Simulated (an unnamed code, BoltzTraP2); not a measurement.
**RbHoSe2: band edges, effective masses and transport**

Aim: where do the bands of RbHoSe2 have their extrema, how heavy are electrons and holes, and what Seebeck coefficient follows?

Main program and level: unnamed code; DFT PBEsol+U, scalar-relativistic, plane waves, PAW.

In doubt: a part-filled 4f shell, where there is one, can sit in one of many states, so energies may not be the lowest and differences between runs may mislead; derivatives with an open 4f shell can jump between states, which bears on forces and vibrations.

### 1. The starting structure

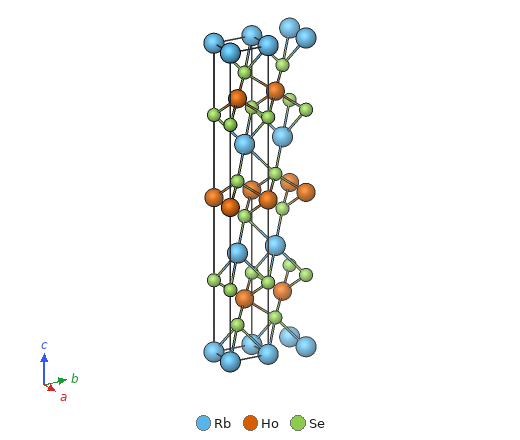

The starting structure, seen slightly off an axis (rubidium blue, holmium orange, selenium green). 1×2×1 cells are drawn. This picture shows the conventional cell, with its axes. Bonds to atoms that aren't drawn are left out. Some periodic images of atoms are drawn too.

Coordinates:

```cif
data_structure
_symmetry_space_group_name_H-M 'R-3m:H'
_symmetry_Int_Tables_number 166
_cell_length_a 4.1869
_cell_length_b 4.1869
_cell_length_c 23.6520
_cell_angle_alpha 90.000
_cell_angle_beta 90.000
_cell_angle_gamma 120.000
_cell_volume 359.07
loop_
_atom_site_label
_atom_site_type_symbol
_atom_site_symmetry_multiplicity
_atom_site_Wyckoff_symbol
_atom_site_fract_x
_atom_site_fract_y
_atom_site_fract_z
_atom_site_occupancy
Rb1 Rb 3 a 0.00000 0.00000 0.00000 1
Ho1 Ho 3 b 0.66667 0.33333 0.83333 1
Se1 Se 6 c 0.33333 0.66667 0.89906 1
```

### 2. A first look on a coarse mesh

A cheap first run: it tells metal from semiconductor and sets the mesh and the occupations of what follows.

File input.yaml:

```yaml
crystal:
  lattice:
    - [2.09345, 1.208654, 7.884]
    - [-2.09345, 1.208654, 7.884]
    - [0.0, -2.417308, 7.884]
  atoms:
    - { symbol: Rb, position: [1.0, 0.0, 0.0] }
    - { symbol: Ho, position: [0.5, 0.5, 0.5], spin: 4.0 }
    - { symbol: Se, position: [0.23239, 0.23239, 0.23239] }
    - { symbol: Se, position: [0.76761, 0.76761, 0.76761] }
kpoints:
  mp_grid: { grid: [6, 6, 6] }
hamiltonian:
  xc: pbesol
  hubbard: { sites: [{ species: Ho, l: f, u_eff: 6.0 }] }
scf:
  occupations: { method: gaussian, width: 0.1 }
  lower_state_search: "off"
output:
  forces: true
  stress: true
  eigenvalues: true
  populations: true
magnetization:
  spin_polarized: true
```

Run with:

```sh
$ dft run input.yaml --threads 2 --pin off --max-ram 5120MiB --backend cpu --events-out ev --progress --plain --runs-dir out
```

Numbers of over 12 decimals in the logs are rounded to 6 here.

What it wrote:

```text
basis.fft_grid_basis auto: the FFT boxes are laid along the combinations [[1, 0, -1], [0, 1, -1], [0, 0, 1]] of the cell's own vectors, 4.187, 4.187 and 8.246 Å long. The dense box has 30×30×60 points. Along the cell's own vectors, as sized, it would have 60×60×60, 4.00 times as many. Of the 12 symmetry operations that the crystal satisfies within crystal.symmetry.tolerance (time reversal apart; of a slab, those that [...]
Rb: projections on atomic orbitals take those of the free atom [Ar 3d10] 4s2 4p6 5s1, of charge +0.00 (hamiltonian.pseudopotentials.projection_atoms); the dataset's partial waves leave at most 2.5e-6 of an orbital's norm unspanned inside its sphere
Ho: projections on atomic orbitals take those of the free atom [Kr 4d10] 4f11 5s2 5p6 5d0 6s2, of charge +0.00 (hamiltonian.pseudopotentials.projection_atoms); the dataset's partial waves leave at most 4.5e-4 of an orbital's norm unspanned inside its sphere
Se: projections on atomic orbitals take those of the free atom [Ar] 3d10 4s2 4p4, of charge +0.00 (hamiltonian.pseudopotentials.projection_atoms); the dataset's partial waves leave at most 2.3e-6 of an orbital's norm unspanned inside its sphere
Engine: dft, x86_64-unknown-linux-gnu
Pseudopotentials: kind: paw
Pseudopotential: Rb, paw, valence charge 9, recommended cutoff 420 eV (normal), Rb.paw
Pseudopotential: Ho, paw, valence charge 21, recommended cutoff 420 eV (normal), Ho.paw
Pseudopotential: Se, paw, valence charge 16, recommended cutoff 420 eV (normal), Se.paw
Functional definition: PBEsol
  exchange = pbesol_x
  correlation = pbesol_c
Crystal: 4 atoms, lattice volume = 119.691 Å³
Basis set: ecut = 420 eV, 2289 PW (Γ), FFT grids on a1−a3, a2−a3, a3, exchange–correlation on 60×60×120 points (8 copies of the dense FFT grid, shifted against one another)
Bands: 40, of which v1, the nominal top of the filled ones, is band 31 counted from 1 (30 counted from 0)
Symmetry: 12 space group operations
Space group: R-3m (ITA 166), of the structure as read, at distance tolerance 4.9e-5 Å
Magnetic group: BNS 166.97 (UNI 1327), of the structure as read, at distance tolerance 4.9e-5 Å
k-points: 32 of 216
Non-local potential: Rb, projectors of the file, l = 0: 3, l = 1: 2, l = 2: 2
Non-local potential: Ho, projectors of the file, l = 0: 3, l = 1: 2, l = 2: 2, l = 3: 3
Non-local potential: Se, projectors of the file, l = 0: 2, l = 1: 2, l = 2: 3, l = 3: 1
PAW form: soft (Blöchl's): semilocal exchange-correlation on the pseudo side does not see the compensation charge
PAW frozen core: Rb, regenerated for the run's functional, and the local potential with it (the file was generated under x = pbe(κ = 0.804, μ = 0.219515), c = pbe(β = 0.066725))
PAW frozen core: Ho, regenerated for the run's functional, and the local potential with it (the file was generated under x = pbe(κ = 0.804, μ = 0.219515), c = pbe(β = 0.066725))
PAW frozen core: Se, regenerated for the run's functional, and the local potential with it (the file was generated under x = pbe(κ = 0.804, μ = 0.219515), c = pbe(β = 0.066725))
PAW one-centre angular grid: Rb, 110 points (default); XC on 64 Gauss nodes
PAW one-centre angular grid: Ho, 590 points (default); XC on 64 Gauss nodes
PAW one-centre angular grid: Se, 590 points (default); XC on 64 Gauss nodes
Initial density: superposition of atomic densities (chi_scale 0.1, normalization cell, long waves kept (reshape's long-wave potential 0.07 eV rms))
Starting moments: Σ|m| = 4 μB on 1 of 4 sites
Initial wavefunctions: pseudopotential atomic-orbital guess
Functional: x = pbesol(κ = 0.804, μ = 0.123457), c = pbesol(β = 0.046)
SCF iter   1: F=—  HF=-25286.804972 eV  |F-HF|=—  |Δ(HF+E_count)|=         —  Δρ=2.92e-1 (↑8.02e-2 ↓2.92e-1)  dr2=1.91e2  dr2_m=1.38e1  M=0.506 μB ∫|m|=0.512 μB  β_m=0.30  ethr=3.10e-3  ⟨swp⟩=7.2  Hψ=10113  notcnv=0
preconditioner: auto → Kerker (q_TF=auto, 2.445 Å⁻¹)  [metal: Δε(μ)=0.009 eV  Ē_g=9.864 eV  σ=0.100 eV  W_gap=0.05  n_scr=30 (ndim 8)  ℏωp=19.2 eV  f_vac=0.024  D(μ)=4.28/eV (n_scr^D=36)]
spin=Collinear: Kerker preconditioning applied to the charge; magnetization (m = ρ↑ − ρ↓) channel mixes plain (no charge-response kernel on spin).
SCF iter   2: F=—  HF=-25316.997088 eV  |F-HF|=—  |Δ(HF+E_count)|=    3.02e1  Δρ=4.29e-1 (↑4.03e-1 ↓4.29e-1)  dr2=8.01e2  dr2_m=3.89e-1  M=2.833 μB ∫|m|=3.005 μB  β_m=0.30  ethr=3.10e-3  ⟨swp⟩=10.5  Hψ=10754  notcnv=0  defer=200
SCF iter   3: F=—  HF=-25273.111878 eV  |F-HF|=—  |Δ(HF+E_count)|=    4.39e1  Δρ=8.08e-2 (↑8.08e-2 ↓7.90e-2)  dr2=1.64e0  dr2_m=6.73e0  M=3.865 μB ∫|m|=3.871 μB  β_m=1.00  ethr=3.10e-3  ⟨swp⟩=6.1  Hψ=8525  notcnv=0  defer=145
SCF iter   4: F=—  HF=-25273.490219 eV  |F-HF|=—  |Δ(HF+E_count)|=   3.78e-1  Δρ=1.43e-1 (↑2.16e-2 ↓1.43e-1)  dr2=3.59e1  dr2_m=4.52e0  M=2.232 μB ∫|m|=2.251 μB  β_m=0.30  ethr=2.65e-3  ⟨swp⟩=3.4  Hψ=5763  notcnv=0  defer=135
SCF iter   5: F=—  HF=-25275.857873 eV  |F-HF|=—  |Δ(HF+E_count)|=    2.37e0  Δρ=8.89e-2 (↑2.08e-2 ↓8.89e-2)  dr2=6.87e0  dr2_m=2.98e0  M=4.000 μB ∫|m|=4.033 μB  β_m=1.00  ethr=2.65e-3  ⟨swp⟩=5.3  Hψ=5740  notcnv=0  defer=140
SCF iter   6: F=—  HF=-25276.730014 eV  |F-HF|=—  |Δ(HF+E_count)|=   8.72e-1  Δρ=3.67e-2 (↑3.14e-2 ↓3.67e-2)  dr2=5.37e0  dr2_m=9.56e-3  M=4.000 μB ∫|m|=4.088 μB  β_m=1.00  ethr=2.65e-3  ⟨swp⟩=3.0  Hψ=5340  notcnv=0  defer=178
SCF iter   7: F=—  HF=-25278.424061 eV  |F-HF|=—  |Δ(HF+E_count)|=    1.69e0  Δρ=3.36e-2 (↑2.57e-2 ↓3.36e-2)  dr2=3.39e0  dr2_m=8.74e-2  M=4.000 μB ∫|m|=4.104 μB  β_m=0.30  ethr=2.65e-3  ⟨swp⟩=3.9  Hψ=5667  notcnv=0  defer=179
Mixer restart at iter 7: flushing history
spin-set hold released at iteration 7 (site moments contracting): the magnetisation degrees of freedom join the quasi-Newton model from the next iteration; the mixer history was flushed
SCF iter   8: F=—  HF=-25278.684138 eV  |F-HF|=—  |Δ(HF+E_count)|=   2.60e-1  Δρ=2.01e-2 (↑1.24e-2 ↓2.01e-2)  dr2=1.09e0  dr2_m=4.81e-2  M=4.000 μB ∫|m|=4.078 μB  β_m=0.55  ethr=2.65e-3  ⟨swp⟩=4.5  Hψ=5301  notcnv=0  defer=219
SCF iter   9: F=—  HF=-25279.510654 eV  |F-HF|=—  |Δ(HF+E_count)|=   8.27e-1  Δρ=1.06e-2 (↑1.06e-2 ↓1.03e-2)  dr2=5.79e-1  dr2_m=3.96e-3  M=4.000 μB ∫|m|=4.102 μB  β_m=0.50  ethr=1.76e-3  ⟨swp⟩=4.4  Hψ=6159  notcnv=0  defer=182
[...]
SCF iter  22: F=—  HF=-25279.325655 eV  |F-HF|=—  |Δ(HF+E_count)|=   1.77e-3  Δρ=4.40e-4 (↑8.05e-5 ↓4.40e-4)  dr2=2.92e-4  dr2_m=4.72e-5  M=4.000 μB ∫|m|=4.084 μB  β_m=0.37  ethr=2.69e-8  ⟨swp⟩=3.0  Hψ=6070  notcnv=0  defer=271  recentre
SCF iter  23: F=—  HF=-25279.328714 eV  |F-HF|=—  |Δ(HF+E_count)|=   3.06e-3  Δρ=1.41e-4 (↑6.54e-5 ↓1.41e-4)  dr2=8.09e-5  dr2_m=4.20e-6  M=4.000 μB ∫|m|=4.089 μB  β_m=0.96  ethr=2.69e-8  ⟨swp⟩=3.0  Hψ=6022  notcnv=0  defer=271
SCF iter  24: F=—  HF=-25279.328992 eV  |F-HF|=—  |Δ(HF+E_count)|=   2.78e-4  Δρ=1.13e-4 (↑4.30e-5 ↓1.13e-4)  dr2=3.38e-5  dr2_m=2.30e-6  M=4.000 μB ∫|m|=4.087 μB  β_m=0.98  ethr=2.69e-8  ⟨swp⟩=2.4  Hψ=4330  notcnv=0  defer=271
SCF iter  25: F=—  HF=-25279.328892 eV  |F-HF|=—  |Δ(HF+E_count)|=   1.01e-4  Δρ=1.22e-4 (↑4.01e-5 ↓1.22e-4)  dr2=7.93e-6  dr2_m=4.57e-6  M=4.000 μB ∫|m|=4.087 μB  β_m=0.72  ethr=2.69e-8  ⟨swp⟩=2.9  Hψ=4482  notcnv=0  defer=271
SCF iter  26: F=—  HF=-25279.329314 eV  |F-HF|=—  |Δ(HF+E_count)|=   4.23e-4  Δρ=1.48e-5 (↑9.82e-6 ↓1.48e-5)  dr2=5.86e-7  dr2_m=5.78e-8  M=4.000 μB ∫|m|=4.088 μB  β_m=0.86  ethr=1.28e-8  ⟨swp⟩=3.0  Hψ=4899  notcnv=0  defer=271
SCF iter  27: F=—  HF=-25279.329331 eV  |F-HF|=—  |Δ(HF+E_count)|=   1.68e-5  Δρ=1.64e-5 (↑3.14e-6 ↓1.64e-5)  dr2=2.07e-7  dr2_m=7.50e-8  M=4.000 μB ∫|m|=4.088 μB  β_m=0.86  ethr=9.45e-10  ⟨swp⟩=3.0  Hψ=4715  notcnv=0  defer=271
SCF iter  28: F=—  HF=-25279.329340 eV  |F-HF|=—  |Δ(HF+E_count)|=   8.92e-6  Δρ=5.15e-6 (↑1.64e-6 ↓5.15e-6)  dr2=2.25e-8  dr2_m=6.76e-9  M=4.000 μB ∫|m|=4.088 μB  β_m=0.93  ethr=1.61e-10  ⟨swp⟩=14.6  Hψ=16633  notcnv=0
iter 29 met the thresholds in force, and the SCF goes on: an eigenvalue changes by 0.58 meV, over its tolerance of 0.50 meV (output.eigenvalues, Limitations)
SCF iter  29: F=-25279.329340 eV  HF=-25279.329340 eV  |F-HF|=4.95e-10  |Δ(HF+E_count)|=   3.58e-8  Δρ=2.27e-6 (↑1.50e-6 ↓2.27e-6)  dr2=2.63e-8  dr2_m=6.19e-10  M=4.000 μB ∫|m|=4.088 μB  β_m=0.96  ethr=3.63e-11  ⟨swp⟩=5.5  Hψ=10873  notcnv=0
SCF iter  30: F=-25279.329340 eV  HF=-25279.329340 eV  |F-HF|=2.66e-8  |Δ(HF+E_count)|=   2.03e-7  Δρ=1.69e-6 (↑5.82e-7 ↓1.69e-6)  dr2=2.32e-9  dr2_m=7.06e-10  M=4.000 μB ∫|m|=4.088 μB  ethr=3.63e-11  ⟨swp⟩=3.2  Hψ=10467  notcnv=0
SCF 1 converged in 30 iterations: F = -25279.329340 eV  dr2 = 2.32e-9
  greatest PAW one-centre occupation: 1.000 electrons in one spin orbital (limit 2), on the Se atom at site 3 (counted from 0), in its partial waves of l = 2
SCF converged after 30 iterations
an eigenvalue changed by more than its tolerance at an iteration that met the thresholds in force, so the SCF went on 1 time: the last check found none over its tolerance
Magnetization: 4.0000 μB (33.0000 up, 29.0000 down)
Absolute magnetization: 4.0789 μB (∫|ρ↑−ρ↓|, with the PAW one-centre terms)
Spin contamination: 0.0043 ħ² per cell (⟨S²⟩ above its minimum at these occupations)
Per-site moments (μB) at R_I (Å): [(-0.000960816, 1.401504), (3.997577, 1.185520), (-0.014119, 1.185520), (-0.014119, 1.185520)]
Free energy (F): -25279.329340 eV
Harris-Foulkes:  -25279.329340 eV  (|F-HF|=2.66e-8)
Internal energy: -25279.329340 eV  (E = F + TS)
E sigma→0 (E₀):  -25279.329340 eV
Fermi energy:    8.251389 eV
--- Per-component energies (eV) ---
  E_band       = -944.811519
  E_kinetic    = 809.856529
  E_local      = -11247.380508  (includes V_loc(G=0)·N_el)
  E_nonlocal   = -406.242449
  E_hartree    = 5141.091725
  E_xc         = -535.049107
  E_vxc        = -562.866975  (∫ρ·V_xc dr)
  E_hubbard    = 0.215821  (on-site DFT+U / exact-exchange correction)
  E_vhub       = -29.601894  (the Hubbard potential's part of the band-sum identity)
  E_paw        = -13182.978747  (= ΣΔE_a)
  E_vpaw       = 209.240458  (= ΣTr[D̂ρ^β])
  E_aug_tail   = -0.001158  (compensation charges beyond the density's cutoff)
  E_ewald      = -5861.873109
  E_core_change = 3.031662  (= ΣΔE_core)
  E_smearing   = -0.000000  (= −TS)
  E_closure    = -0.000000  (closes the sum)
  Σ components = -25279.329340   (vs F -25279.329340, Δ=0.00e0)
--- Forces (eV/Å), atoms counted from 1 ---
  atom   1  Rb     0.00000000    -0.00000000    -0.00000000
  atom   2  Ho     0.00000000     0.00000000     0.00000000
  atom   3  Se     0.00000000     0.00000000    -0.15308608
  atom   4  Se     0.00000000    -0.00000000     0.15308608
  max |Σ_I F_I| component: 5.55e-17 eV/Å
--- Stress (GPa, compression-positive) ---
       -1.057974       0.000000       0.000000
        0.000000      -1.057974       0.000000
        0.000000       0.000000      -1.003717
  P = ⅓ Tr σ = -1.0399 GPa (-10.399 kbar)
--- Band table (eV; the first three rows and the last of 64) ---
  k-point 0 ↑: bands = [... 27 lower, 4.2174, 5.7548, 5.7548, 7.1516, 7.4880, 7.4880, 10.1104, 10.3514, ... 5 higher]
  k-point 1 ↑: bands = [... 27 lower, 4.5087, 5.4739, 5.8410, 6.3255, 7.1325, 7.1389, 10.0878, 10.6134, ... 5 higher]
  k-point 2 ↑: bands = [... 27 lower, 4.5837, 5.1191, 5.6233, 5.9644, 6.6779, 6.7095, 9.6961, 11.5338, ... 5 higher]
  k-point 31 ↓: bands = [... 27 lower, 7.3403, 7.3403, 9.0872, 9.0989, 9.1274, 9.1274, 10.6851, 10.7499, ... 5 higher]
Occupation matrices written to <dir>
--- Löwdin populations: 4 sites ---
  site symbol       q [e]    m [muB]
     0     Rb      8.2194    -0.0002
     1     Ho     20.6346     3.9950
     2     Se     16.4884    -0.0122
     3     Se     16.4884    -0.0122
  spilling = 0.002729 (of n_electrons = 62.000000)
```

Run time: 11 s. Hardware: 2 threads of AMD EPYC 9R45, shared host; peak memory 0.74 GiB; 21 s of CPU time.

This step gave:

| Quantity | Value |
| --- | --- |
| free energy | -25279.3293 eV |
| magnetization | 4.000 μB |
| absolute magnetization | 4.079 μB |
| site moments | -9.61e-4, 3.998, -0.01412, -0.01412 μB |
| pressure | -1.040 GPa |
| energy per atom | -6319.8323 eV |
| volume per atom | 29.92 Å³ |
| gap by spin | 1.688, 1.580 eV |
| VBM k | 0, 0, 0 |
| CBM k | 0, 0.3333, -0.3333 |
| gap on the ground-state mesh | 1.547 eV |
| direct gap on the ground-state mesh | 1.599 eV |

Site moment by atom:

```tsv
atom	site moment (μB)
Rb1	0.00
Ho2	4.00
Se3	-0.01
Se4	-0.01
```

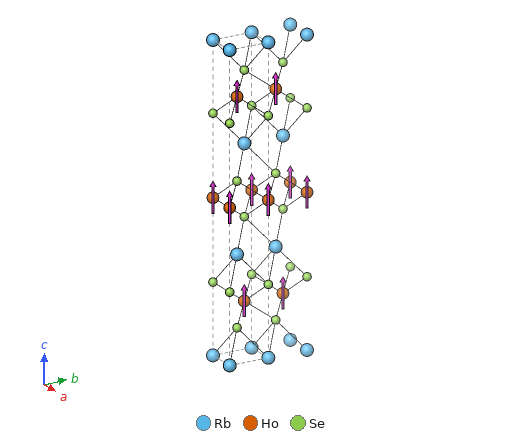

Site moment as arrows, the longest 4.00 μB. Up and down stand for the sign. Arrows give size and sign along the axis of quantisation, drawn up and down the page. Bonds to atoms that aren't drawn are left out. 1×2×1 conventional cells are drawn. Some periodic images of atoms are drawn too.

Force by atom:

```tsv
atom	x (eV/Å)	y (eV/Å)	z (eV/Å)	size
Rb1	0.000	0.000	0.000	0.000
Ho2	0.000	0.000	0.000	0.000
Se3	0.000	0.000	-0.153	0.153
Se4	0.000	0.000	0.153	0.153
```

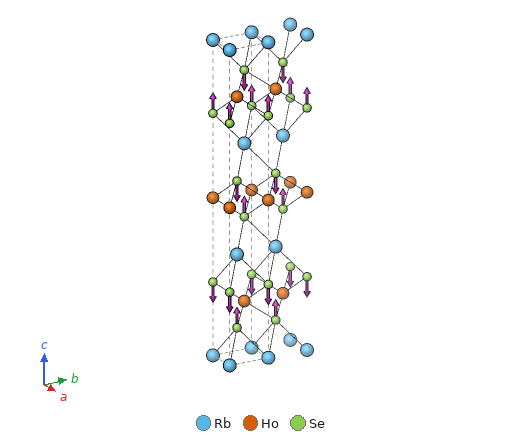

Force as arrows, the longest 0.153 eV/Å. Bonds to atoms that aren't drawn are left out. 1×2×1 conventional cells are drawn. Some periodic images of atoms are drawn too.

The cell starts stretched (-1.0 GPa), and the mesh shows a gap of 1.55 eV.

(Part 1 of 4 ends here.)

[Launcher and loader lines and one remark on files are left out of these logs.]

[Logs are printed without paths, hosts, clocks, repeated set-up lines and the standing remarks that a program may print on its own settings, such as how far it seeks lower states.]

[Hosts, paths, dates, database ids (printed as entryN), source tags and the programs' standing remarks are cut or masked in the printed files.]
